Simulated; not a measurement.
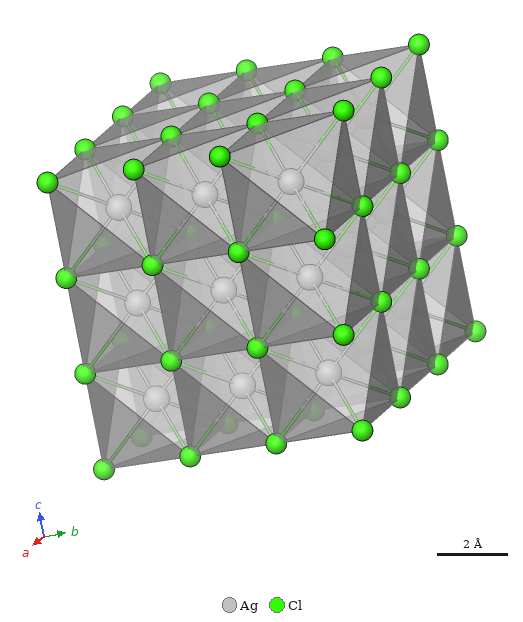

Fig. 1: The input geometry (polyhedral view of the cell of the calculation, repeated 2 × 2 × 2, seen slightly off an axis; polyhedra are completed across the faces of the cell).

**Single-point calculation of AgCl**

AgCl (2 atoms in the cell), computed with DFT, PBEsol, PAW with the program's default frozen-core files, scalar-relativistic; levels at fixed fractional wave vectors of a strained or displaced cell, no spin polarisation.

The structure derives from an entry of the Crystallography Open Database. It belongs to a series of runs on one base structure; here: atom 1 moved by [-0.01, -0.01, -0.01] Å, PAW files.

### The input
```yaml
crystal:
  lattice:
    - [0.0, 2.72375716287, 2.72375716287]
    - [2.72375716287, 0.0, 2.72375716287]
    - [2.72375716287, 2.72375716287, 0.0]
  atoms:
    - { symbol: Ag, position: [-0.001835699624, -0.001835699624, -0.001835699624] }
    - { symbol: Cl, position: [0.5, 0.5, 0.5] }
kpoints:
  mp_grid: { grid: [8, 8, 8] }
scf:
  occupations: { method: fixed }
  convergence: { dr2_threshold: 1.0e-10 }
hamiltonian:
  xc: pbesol
  pseudopotentials: { kind: paw }
output:
  forces: true
  stress: true
  eigenstates:
    kpoints:
      - [0.0, 0.0, 0.0]
      - [0.0, -0.5, 0.0]
      - [-0.5, 0.0, 0.0]
      - [0.0, 0.0, -0.5]
      - [-0.5, -0.5, -0.5]
      - [-0.5, 0.0, -0.5]
      - [0.0, -0.5, -0.5]
      - [-0.5, -0.5, 0.0]
  eigenvalues: true
```

Run as:
```bash
dft run input.yaml --threads 1 --pin off --max-ram 3072MiB --backend cpu --events-out ev --progress --plain --runs-dir out
```

### What the program printed
```
Engine: dft, aarch64-unknown-linux-gnu
Pseudopotentials: kind: paw
Pseudopotential: Ag, paw, valence charge 19, recommended cutoff 420 eV (normal), Ag.paw
Pseudopotential: Cl, paw, valence charge 7, recommended cutoff 420 eV (normal), Cl.paw
Functional definition: PBEsol
  exchange = pbesol_x
  correlation = pbesol_c
Crystal: 2 atoms, lattice volume = 40.414 Å³
Basis set: ecut = 420 eV, 749 PW (Γ), exchange–correlation on 54×54×54 points (8 copies of the dense FFT grid, shifted against one another)
Bands: 17, of which v1, the nominal top of the filled ones, is band 13 counted from 1 (12 counted from 0)
Symmetry: 6 space group operations
Space group: R3m (ITA 160), of the structure as read, at distance tolerance 3.4e-5 Å
k-points: 65 of 512 (time reversal used)
Non-local potential: Ag, projectors of the file, l = 0: 3, l = 1: 2, l = 2: 2, l = 3: 1
Non-local potential: Cl, projectors of the file, l = 0: 2, l = 1: 2, l = 2: 2
PAW form: soft (Blöchl's): semilocal exchange-correlation on the pseudo side does not see the compensation charge
PAW frozen core: Ag, regenerated for the run's functional, and the local potential with it (the file was generated under x = pbe(κ = 0.804, μ = 0.2195149727645171), c = pbe(β = 0.06672455060314922))
PAW frozen core: Cl, regenerated for the run's functional, and the local potential with it (the file was generated under x = pbe(κ = 0.804, μ = 0.2195149727645171), c = pbe(β = 0.06672455060314922))
PAW one-centre angular grid: Ag, 590 points (default); XC on 64 Gauss nodes
PAW one-centre angular grid: Cl, 110 points (default); XC on 64 Gauss nodes
Initial density: superposition of atomic densities (neutral atoms: chi_scale 0, normalization atom), corrected by the library's trained network
Initial wavefunctions: pseudopotential atomic-orbital guess
Functional: x = pbesol(κ = 0.804, μ = 0.12345679012345678), c = pbesol(β = 0.046)
SCF iter   1: F=—  HF=-8583.813126 eV  |F-HF|=—  |Δ(HF+E_count)|=         —  Δρ=7.94e-3  dr2=2.71e-2  ethr=1.77e-3  ⟨swp⟩=5.0  Hψ=4639  notcnv=0  defer=116
preconditioner: auto → none  [insulator: Δε(μ)=0.628 eV  Ē_g=11.001 eV  n_scr=14 (ndim 8)  ℏωp=24.8 eV  f_vac=0.024  ε∞_Penn≈6.1]
SCF iter   2: F=—  HF=-8583.805201 eV  |F-HF|=—  |Δ(HF+E_count)|=   7.92e-3  Δρ=2.39e-3  dr2=1.12e-3  ethr=1.04e-4  ⟨swp⟩=2.1  Hψ=2264  notcnv=0  defer=126
SCF iter   3: F=—  HF=-8583.804895 eV  |F-HF|=—  |Δ(HF+E_count)|=   3.07e-4  Δρ=9.01e-4  dr2=2.14e-4  ethr=4.32e-6  ⟨swp⟩=2.0  Hψ=2020  notcnv=0  defer=130
SCF iter   4: F=—  HF=-8583.804856 eV  |F-HF|=—  |Δ(HF+E_count)|=   3.94e-5  Δρ=3.94e-4  dr2=3.21e-5  ethr=8.25e-7  ⟨swp⟩=2.0  Hψ=1448  notcnv=0  defer=41
SCF iter   5: F=—  HF=-8583.804852 eV  |F-HF|=—  |Δ(HF+E_count)|=   3.84e-6  Δρ=5.22e-5  dr2=5.81e-7  ethr=1.23e-7  ⟨swp⟩=2.0  Hψ=1926  notcnv=0
SCF iter   6: F=—  HF=-8583.804855 eV  |F-HF|=—  |Δ(HF+E_count)|=   2.83e-6  Δρ=5.24e-6  dr2=9.69e-9  ethr=2.23e-9  ⟨swp⟩=2.9  Hψ=1884  notcnv=0
SCF iter   7: F=—  HF=-8583.804855 eV  |F-HF|=—  |Δ(HF+E_count)|=  9.06e-10  Δρ=7.68e-7  dr2=1.70e-10  ethr=3.73e-11  ⟨swp⟩=2.1  Hψ=1590  notcnv=0
SCF iter   8: F=-8583.804855 eV  HF=-8583.804855 eV  |F-HF|=0.00e0  |Δ(HF+E_count)|=  5.46e-12  Δρ=2.30e-7  dr2=9.58e-12  ethr=1.00e-12  ⟨swp⟩=5.2  Hψ=4632  notcnv=0
SCF 1 converged in 8 iterations: F = -8583.804855 eV  dr2 = 9.58e-12
  greatest PAW one-centre occupation: 1.001 electrons in one spin orbital (limit 2), on the Ag atom at site 0 (counted from 0), in its partial waves of l = 0
```

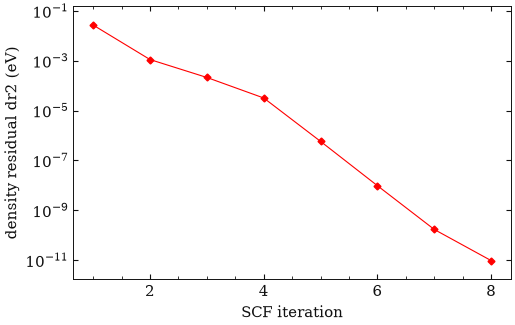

Fig. 2: Convergence of the self-consistent field: density residual dr2 against the SCF iteration. The residual falls at every step.

```
NSCF: frozen V_eff on 8 k-points
SCF converged after 8 iterations
Free energy (F): -8583.804855 eV
Harris-Foulkes:  -8583.804855 eV  (|F-HF|=0.00e0)
Internal energy: -8583.804855 eV  (E = F + TS)
E sigma→0 (E₀):  -8583.804855 eV
Fermi energy:    8.936763 eV
--- Per-component energies (eV) ---
  E_band       = -342.862517
  E_kinetic    = 689.076181
  E_local      = -3127.119126  (includes V_loc(G=0)·N_el)
  E_nonlocal   = 115.630718
  E_hartree    = 1373.207561
  E_xc         = -287.624739
  E_vxc        = -353.059743  (∫ρ·V_xc dr)
  E_paw        = -4479.826508  (= ΣΔE_a)
  E_vpaw       = -413.806052  (= ΣTr[D̂ρ^β])
  E_aug_tail   = 0.000398  (compensation charges beyond the density's cutoff)
  E_ewald      = -2867.550510
  E_core_change = 0.401171  (= ΣΔE_core)
  E_smearing   = -0.000000  (= −TS)
  E_closure    = 0.000000  (closes the sum)
  Σ components = -8583.804855   (vs F -8583.804855, Δ=0.00e0)
--- Forces (eV/Å), atoms counted from 1 ---
  atom   1  Ag     0.01318297     0.01318297     0.01318297
  atom   2  Cl    -0.01318151    -0.01318151    -0.01318151
  max |Σ_I F_I| component: 1.46e-6 eV/Å
--- Stress (GPa, compression-positive) ---
        0.006458      -0.001950      -0.001950
       -0.001950       0.006458      -0.001950
       -0.001950      -0.001950       0.006458
  P = ⅓ Tr σ = 0.0065 GPa (0.065 kbar)
--- Band table (eV; the first three rows and the last of 65) ---
  k-point 0: bands = ["-80.9006", "-44.4586", "-44.4586", "-44.4586", "-6.5806", "6.2131", "6.2207", "6.2207", "6.2508", "6.2508", "6.3947", "6.4037", "6.4037", "9.6612", "19.4717", "19.4749", "19.4749"]
  k-point 1: bands = ["-80.9006", "-44.4592", "-44.4587", "-44.4587", "-6.5090", "5.4417", "5.5266", "5.5400", "6.2887", "6.2888", "6.5495", "7.2020", "7.2033", "10.4265", "18.1348", "19.1899", "19.1915"]
  k-point 2: bands = ["-80.9006", "-44.4605", "-44.4589", "-44.4589", "-6.3279", "4.3246", "4.9057", "4.9074", "6.4359", "6.4360", "6.7180", "8.0398", "8.0400", "11.7833", "16.5399", "17.8921", "17.8923"]
  k-point 64: bands = ["-80.9005", "-44.4625", "-44.4592", "-44.4592", "-6.0476", "3.1552", "4.3752", "4.3752", "6.6565", "6.6565", "7.0009", "8.9368", "8.9368", "12.8058", "15.6802", "16.2811", "16.2811"]
```

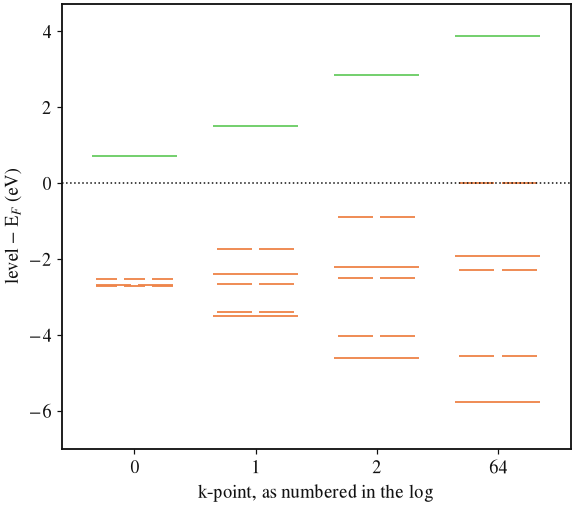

Fig. 3: Kohn–Sham levels near the Fermi level (dotted) at the few k-points that the log prints; levels within 0.02 eV of each other stand side by side. Among these points the highest filled and lowest empty levels are 0.72 eV apart, which is the gap on the mesh.

### Summary

- outcome: converged
- space group (tolerance 0.01 Å): R3m (160)
- electrons treated: 26
- free energy: −8583.8049 eV
- Fermi energy: 8.937 eV
- gap on the k-point mesh: 0.72 eV
- pressure: 0.01 GPa
- largest force (length of the vector): 0.023 eV/Å
- hardware: 1 thread of Arm Neoverse V1, 112 GiB of memory available, shared host
- wall time: 6.8 s
- peak memory: 0.3 GiB
